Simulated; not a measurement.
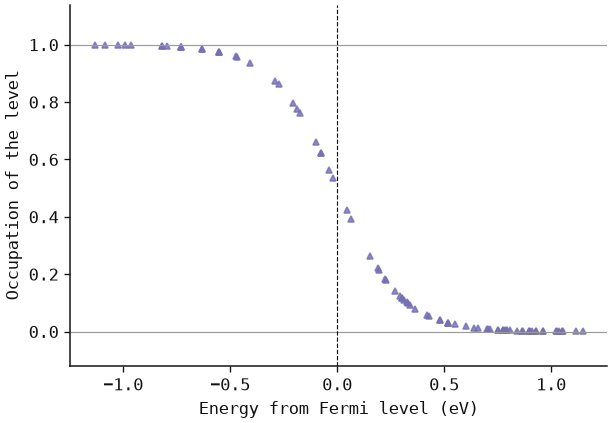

Occupations of the one-electron levels of the k mesh against their energy, from a run on Mn3ZnN, space group Pm-3m (No. 221), 5 atoms in the cell, with the program.

> Name the smearing function and its width.

Fermi-Dirac smearing with a width of 0.15 eV. The occupations stay between 0 and 1 and have long exponential tails; the slope at the Fermi level is 1/(4 × width).

Cost: the run behind this (5 atoms in its input) needed 27 s on one thread of Arm Neoverse V2. The host was shared, and the program was a development build.
